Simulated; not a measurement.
# CH5AlGaN: a spread of methods and bases

Aim: run CH5AlGaN under a spread of inputs, and see what each costs and gives.

Method: the settings change from run to run; program: unnamed code, Gaussian basis.

## (1) The molecule

The structure was relaxed beforehand with PBE0-D4 in a triple-zeta def2 set.

9 atoms, charge 0, spin multiplicity 1.

Atoms are counted from 1 here; the program's logs count them from 0.

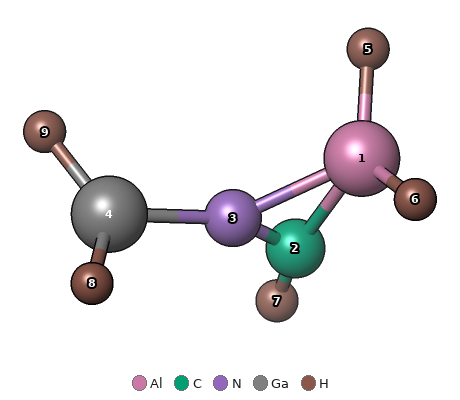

The structure; aluminium pink, carbon teal, nitrogen purple, gallium grey, hydrogen brown; atoms are numbered from 1 in the order of the file.

## (2) PBE0-DH/aug-cc-pVTZ

This run has atoms shaken by 0.03 Å, high accuracy, the search for lower states set to off.

in.yaml reads:

```yaml
crystal:
  periodic: [false, false, false]
  atoms:
    - {symbol: Al, position_ang: [0.208542, 1.746975, -0.231615]}
    - {symbol: C, position_ang: [1.240708, 0.158785, -0.770454]}
    - {symbol: N, position_ang: [0.216137, -0.337980, -0.113346]}
    - {symbol: Ga, position_ang: [-0.861307, -1.630970, 0.593719]}
    - {symbol: H, position_ang: [-0.859838, 2.248473, -1.273313]}
    - {symbol: H, position_ang: [0.631133, 2.397676, 1.099665]}
    - {symbol: H, position_ang: [2.030459, -0.588167, -1.162446]}
    - {symbol: H, position_ang: [-0.549377, -1.943699, 2.114657]}
    - {symbol: H, position_ang: [-1.971669, -2.140605, -0.299905]}
basis:
  gaussian: {orbitals: aug-cc-pVTZ}
hamiltonian: {xc: {name: PBE0-DH}}
accuracy: high
scf: {lower_state_search: off}
output: {forces: true}
```

Started as:

```console
dft run in.yaml --threads 2 --pin off --events-out ev --progress --plain --max-ram 4352MiB
```

Log, shortened:

```text
Functional definition: PBE0-DH
  name "PBE0-DH"
  cite "Brémond & Adamo, J. Chem. Phys. 135, 024106 (2011) doi:10.1063/1.3604569"
  cite "Perdew, Burke & Ernzerhof, Phys. Rev. Lett. 77, 3865 (1996) doi:10.1103/PhysRevLett.77.3865"
[...]
4806 factors; integrals over basis functions are off by at most 4.3e-9 eV
[...]
mean field -61564.57632642 eV, -2262.4564500275 hartree, gradient 2.2e-8 eV, S^2 0.000000; 0 other end points of the search recorded, 0 dependent functions left out
16 core orbitals not correlated: weight in the atoms' cores, before any rotation towards them, 1.000 or more for the frozen orbitals, at most 0.000 for the correlated occupied ones
reference -61564.57633045 eV, -2262.4564501755 hartree; 15, 15 occupied and 285, 285 virtual orbitals, 4806 factors
second order -21.61329516 eV of doubles, -0.00000000 eV of singles
[...]
Total energy: -61567.27799235 eV, -2262.5557344189 hartree
Atom 0 at     0.208542     1.746975    -0.231615 Å, force     0.169778    -1.229821    -0.568913 eV/Å
Atom 1 at     1.240708     0.158785    -0.770454 Å, force    -0.697305    -2.002613     0.749553 eV/Å
Atom 2 at     0.216137    -0.337980    -0.113346 Å, force     1.718705     1.690980    -1.246552 eV/Å
Atom 3 at    -0.861307    -1.630970     0.593719 Å, force     0.479489    -0.136242     0.907178 eV/Å
Atom 4 at    -0.859838     2.248473    -1.273313 Å, force    -0.068609     0.130896     0.010047 eV/Å
Atom 5 at     0.631133     2.397676     1.099665 Å, force     0.074470     0.337229     0.471995 eV/Å
Atom 6 at     2.030459    -0.588167    -1.162446 Å, force    -1.094918     1.278431     0.447581 eV/Å
Atom 7 at    -0.549377    -1.943699     2.114657 Å, force    -0.166904     0.091272    -0.476190 eV/Å
Atom 8 at    -1.971669    -2.140605    -0.299905 Å, force    -0.414708    -0.160132    -0.294699 eV/Å
Dipole moment:     0.028845    -0.486231    -0.010631 e Å
Checks for a lower state left out: starts, cluster_reference, orbital_swaps, neighbouring_geometries, increment
```

It took 3.7 min on 2 threads of Arm Neoverse V1, shared host; peak memory 3.2 GiB.

Largest force 2.714 eV/Å, dipole 2.34 D.

## (3) r2SCANh/cc-pVTZ-DK

Set apart from the defaults: multiplicity 3, restricted open-shell orbitals, atoms shaken by 0.15 Å.

in.yaml reads:

```yaml
crystal:
  periodic: [false, false, false]
  atoms:
    - {symbol: Al, position_ang: [0.205009, 1.799104, -0.447892]}
    - {symbol: C, position_ang: [1.347404, 0.327945, -0.720674]}
    - {symbol: N, position_ang: [-0.033850, -0.264349, -0.231576]}
    - {symbol: Ga, position_ang: [-0.921716, -1.620929, 0.579578]}
    - {symbol: H, position_ang: [-0.870376, 2.470502, -1.340221]}
    - {symbol: H, position_ang: [0.685956, 2.146496, 1.170514]}
    - {symbol: H, position_ang: [1.807365, -0.639696, -1.039635]}
    - {symbol: H, position_ang: [-0.728720, -1.993436, 2.060067]}
    - {symbol: H, position_ang: [-2.190835, -2.501483, -0.325272]}
basis:
  gaussian: {orbitals: cc-pVTZ-DK}
magnetization: {spin_polarized: false, initial_magnetization: 2}
hamiltonian: {xc: {name: r2SCANh}}
output: {forces: true}
```

Same command.

Log, shortened:

```text
Functional definition: r2SCANh
  name "r2SCANh"
  cite "Bursch, Neugebauer, Ehlert & Grimme, J. Chem. Phys. 156, 134105 (2022) doi:10.1063/5.0086040"
  cite "Furness, Kaplan, Ning, Perdew & Sun, J. Phys. Chem. Lett. 11, 8208 (2020) doi:10.1021/acs.jpclett.0c02405"
  cite "Furness, Kaplan, Ning, Perdew & Sun, J. Phys. Chem. Lett. 11, 9248 (2020) doi:10.1021/acs.jpclett.0c03077"
  parent r2scan
[...]
1290 factors; their error is unknown
[...]
mean field -62106.22230074 eV, -2282.3615724427 hartree, gradient 1.3e-5 eV, S^2 2.000000; 2 other end points of the search recorded, 0 dependent functions left out
[...]
reference -62106.22232072 eV, -2282.3615731770 hartree; 32, 30 occupied and 175, 177 virtual orbitals, 1290 factors
Total energy: -62106.22232072 eV, -2282.3615731770 hartree
Relativity: scalar
Atom 0 at     0.205009     1.799104    -0.447892 Å, force     0.391333    -0.519883     1.679868 eV/Å
Atom 1 at     1.347404     0.327945    -0.720674 Å, force    -0.141881    -3.001692    -0.198322 eV/Å
Atom 2 at    -0.033850    -0.264349    -0.231576 Å, force     0.073089     1.647513    -0.013969 eV/Å
Atom 3 at    -0.921716    -1.620929     0.579578 Å, force    -1.582999    -1.348565    -0.647502 eV/Å
Atom 4 at    -0.870376     2.470502    -1.340221 Å, force    -0.053065     0.341512    -0.289921 eV/Å
Atom 5 at     0.685956     2.146496     1.170514 Å, force    -0.763485     0.025005    -0.996855 eV/Å
Atom 6 at     1.807365    -0.639696    -1.039635 Å, force     0.362715     1.558978    -0.504600 eV/Å
Atom 7 at    -0.728720    -1.993436     2.060067 Å, force     0.039970     0.138372     0.087289 eV/Å
Atom 8 at    -2.190835    -2.501483    -0.325272 Å, force     1.674322     1.158759     0.884013 eV/Å
Dipole moment:    -0.044484    -0.274627    -0.021424 e Å
```

It took 49 s on 2 threads of Arm Neoverse V1, shared host; peak memory 0.98 GiB.

Largest force 3.012 eV/Å, dipole 1.34 D.

## (4) r2SCANh/def2-TZVPD

This run has finite nuclei, D3(BJ) dispersion, high accuracy, the search for lower states set to full.

in.yaml reads:

```yaml
crystal:
  periodic: [false, false, false]
  atoms:
    - {symbol: Al, position_ang: [0.222621, 1.705524, -0.244760]}
    - {symbol: C, position_ang: [1.235081, 0.134896, -0.749787]}
    - {symbol: N, position_ang: [0.213256, -0.287951, -0.109563]}
    - {symbol: Ga, position_ang: [-0.842252, -1.636704, 0.611781]}
    - {symbol: H, position_ang: [-0.839309, 2.277203, -1.273766]}
    - {symbol: H, position_ang: [0.593259, 2.432132, 1.114662]}
    - {symbol: H, position_ang: [1.986305, -0.553859, -1.155074]}
    - {symbol: H, position_ang: [-0.559946, -1.959634, 2.106650]}
    - {symbol: H, position_ang: [-2.009014, -2.111606, -0.300152]}
basis:
  gaussian: {orbitals: def2-TZVPD, nuclear_model: gaussian}
hamiltonian: {xc: {name: r2SCANh}, dispersion: d3bj}
accuracy: high
scf: {lower_state_search: full}
output: {forces: true}
```

Launched as before.

Log, shortened:

```text
Warning: the engine holds no damping parameters fitted to this dispersion correction and functional, so the run takes those fitted to r2scanh beside the three-body term, which d3bj leaves out (hamiltonian.dispersion, under Limitations)
Functional definition: r2SCANh
  name "r2SCANh"
  cite "Bursch, Neugebauer, Ehlert & Grimme, J. Chem. Phys. 156, 134105 (2022) doi:10.1063/5.0086040"
  cite "Furness, Kaplan, Ning, Perdew & Sun, J. Phys. Chem. Lett. 11, 8208 (2020) doi:10.1021/acs.jpclett.0c02405"
  cite "Furness, Kaplan, Ning, Perdew & Sun, J. Phys. Chem. Lett. 11, 9248 (2020) doi:10.1021/acs.jpclett.0c03077"
  parent r2scan
[...]
3611 factors; integrals over basis functions are off by at most 4.7e-9 eV
[...]
mean field -61580.17456775 eV, -2263.0296748231 hartree, gradient 9.9e-9 eV, S^2 0.000000; 0 other end points of the search recorded, 0 dependent functions left out
[...]
reference -61580.17456910 eV, -2263.0296748729 hartree; 31, 31 occupied and 185, 185 virtual orbitals, 3611 factors
Total energy: -61580.22737329 eV, -2263.0316153913 hartree
Atom 0 at     0.222621     1.705524    -0.244760 Å, force    -0.021746    -0.007928     0.013569 eV/Å
Atom 1 at     1.235081     0.134896    -0.749787 Å, force     0.075184     0.060872    -0.047091 eV/Å
Atom 2 at     0.213256    -0.287951    -0.109563 Å, force    -0.075217    -0.104296     0.051796 eV/Å
Atom 3 at    -0.842252    -1.636704     0.611781 Å, force    -0.013043     0.000232     0.007998 eV/Å
Atom 4 at    -0.839309     2.277203    -1.273766 Å, force     0.026899    -0.010988     0.024470 eV/Å
Atom 5 at     0.593259     2.432132     1.114662 Å, force    -0.008485    -0.014590    -0.033824 eV/Å
Atom 6 at     1.986305    -0.553859    -1.155074 Å, force    -0.036367     0.004809     0.019790 eV/Å
Atom 7 at    -0.559946    -1.959634     2.106650 Å, force    -0.019544     0.031560    -0.094544 eV/Å
Atom 8 at    -2.009014    -2.111606    -0.300152 Å, force     0.072319     0.040327     0.057835 eV/Å
Dipole moment:     0.072847    -0.658743    -0.000830 e Å
```

Wall time 50 s (2 threads of Arm Neoverse V1, shared host); peak memory 1.4 GiB.

Largest force 0.139 eV/Å, dipole 3.18 D.

## (5) SVWN5/def2-TZVPD

Set apart from the defaults: atoms shaken by 0.08 Å.

in.yaml reads:

```yaml
crystal:
  periodic: [false, false, false]
  atoms:
    - {symbol: Al, position_ang: [0.184484, 1.748762, -0.220722]}
    - {symbol: C, position_ang: [1.089130, 0.226180, -0.644354]}
    - {symbol: N, position_ang: [0.077139, -0.400315, -0.047052]}
    - {symbol: Ga, position_ang: [-0.896495, -1.612487, 0.602181]}
    - {symbol: H, position_ang: [-0.800372, 2.310299, -1.388423]}
    - {symbol: H, position_ang: [0.735622, 2.373516, 1.202556]}
    - {symbol: H, position_ang: [2.008800, -0.576840, -1.106066]}
    - {symbol: H, position_ang: [-0.442666, -1.998939, 2.337778]}
    - {symbol: H, position_ang: [-1.952392, -2.065613, -0.324651]}
basis:
  gaussian: {orbitals: def2-TZVPD}
hamiltonian: {xc: {name: SVWN5}}
```

The command is unchanged.

Log:

```text
Functional definition: SVWN5
  name "SVWN5"
  cite "Dirac, Proc. Camb. Phil. Soc. 26, 376 (1930) doi:10.1017/S0305004100016108"
  cite "Slater, Phys. Rev. 81, 385 (1951) doi:10.1103/PhysRev.81.385"
  cite "Vosko, Wilk & Nusair, Can. J. Phys. 58, 1200 (1980) doi:10.1139/p80-159"
  exchange = slater_x
  correlation = vwn5_c
1248 factors; their error is unknown
mean field evaluation 1: about -61435.5129 eV, gradient 8.3e1 eV
mean field evaluation 2: about -61328.0269 eV, gradient 2.0e2 eV
mean field evaluation 4: about -61446.3126 eV, gradient 2.9e1 eV
mean field evaluation 8: about -61448.6803 eV, gradient 3.4e-1 eV
mean field evaluation 16: about -61448.6523 eV, gradient 7.0e-4 eV
mean field -61448.65225389 eV, -2258.1963189382 hartree, gradient 5.2e-5 eV, S^2 0.000000; 0 other end points of the search recorded, 0 dependent functions left out
reference -61448.65230901 eV, -2258.1963209637 hartree; 31, 31 occupied and 185, 185 virtual orbitals, 1248 factors
Total energy: -61448.65230901 eV, -2258.1963209637 hartree
```

Run time: 2.6 s. Hardware: 2 threads of Arm Neoverse V1, shared host.

## (6) r2SCAN/aug-cc-pVDZ

This run has D3(BJ) with three-body dispersion.

in.yaml reads:

```yaml
crystal:
  periodic: [false, false, false]
  atoms:
    - {symbol: Al, position_ang: [0.222621, 1.705524, -0.244760]}
    - {symbol: C, position_ang: [1.235081, 0.134896, -0.749787]}
    - {symbol: N, position_ang: [0.213256, -0.287951, -0.109563]}
    - {symbol: Ga, position_ang: [-0.842252, -1.636704, 0.611781]}
    - {symbol: H, position_ang: [-0.839309, 2.277203, -1.273766]}
    - {symbol: H, position_ang: [0.593259, 2.432132, 1.114662]}
    - {symbol: H, position_ang: [1.986305, -0.553859, -1.155074]}
    - {symbol: H, position_ang: [-0.559946, -1.959634, 2.106650]}
    - {symbol: H, position_ang: [-2.009014, -2.111606, -0.300152]}
basis:
  gaussian: {orbitals: aug-cc-pVDZ}
hamiltonian: {xc: {name: r2SCAN}, dispersion: d3bjatm}
```

Same command.

Log:

```text
Functional definition: r2SCAN
  name "r2SCAN"
  cite "Furness, Kaplan, Ning, Perdew & Sun, J. Phys. Chem. Lett. 11, 8208 (2020) doi:10.1021/acs.jpclett.0c02405"
  cite "Furness, Kaplan, Ning, Perdew & Sun, J. Phys. Chem. Lett. 11, 9248 (2020) doi:10.1021/acs.jpclett.0c03077"
  parent r2scan
  parameter k0 = 0.174
  parameter k1 = 0.065
  parameter a1 = 4.9479
  exchange = r2scan_x(k0 = k0, k1 = k1, a1 = a1)
  correlation = r2scan_c
1544 factors; their error is unknown
mean field evaluation 1: about -61568.5785 eV, gradient 6.5e1 eV
mean field evaluation 2: about -61516.9133 eV, gradient 1.4e2 eV
mean field evaluation 4: about -61578.1564 eV, gradient 1.7e1 eV
mean field evaluation 8: about -61578.8206 eV, gradient 1.7e-1 eV
mean field evaluation 16: about -61578.7807 eV, gradient 3.0e-5 eV
mean field -61578.78072240 eV, -2262.9784519513 hartree, gradient 3.0e-5 eV, S^2 0.000000; 0 other end points of the search recorded, 0 dependent functions left out
reference -61578.78075881 eV, -2262.9784532894 hartree; 31, 31 occupied and 123, 123 virtual orbitals, 1544 factors
Total energy: -61578.82903592 eV, -2262.9802274406 hartree
```

Run time: 9.5 s. Hardware: 2 threads of Arm Neoverse V1, shared host.

[end of part 1 of 2]
